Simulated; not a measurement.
# Where the states of 1T-CdI₂ monolayer compressed by 1 % lie

1T-CdI₂ monolayer compressed by 1 %, with a = 4.202 Å in the plane. Computed with PBEsol (a plane-wave cutoff of 420 eV and 6 × 6 × 1 k-points). The curves are smoothed (Gaussian, σ = 0.23 eV). Zero is the top of the valence band. Much of the empty weight without a curve is what the projection leaves unassigned; the run counts them as Cd 5p, though other empty shells have a part in them.

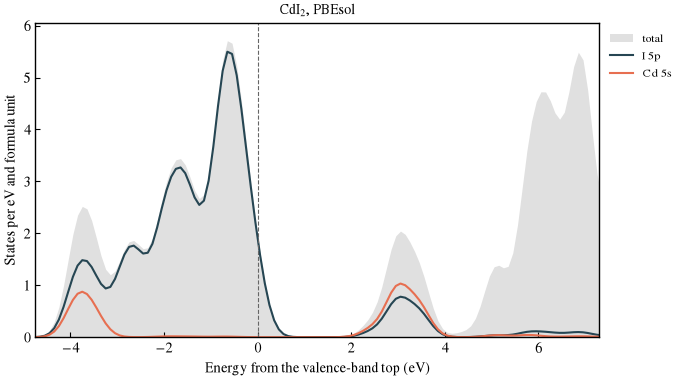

At the top of the valence band, within 1 eV of its edge, the states are almost purely I 5p (96 %). A gap of 2.5 eV follows; the lowest empty states (up to 1.5 eV above the edge) are a mix of Cd 5s (50 %) and I 5p (38 %). The tallest filled peak in the plot stands near −0.6 eV and is almost purely I 5p (96 %).

PBEsol as a rule gives too small a gap. Spin–orbit coupling is left out; with I it would split and shift some states.

Run time: 3 s on 4 threads of Intel Xeon 6975P-C (Granite Rapids), shared host (SCF, states at listed k-points and DOS, PBEsol, CdI2, 3 atoms, k-mesh 6×6×1, cutoff 420 eV).
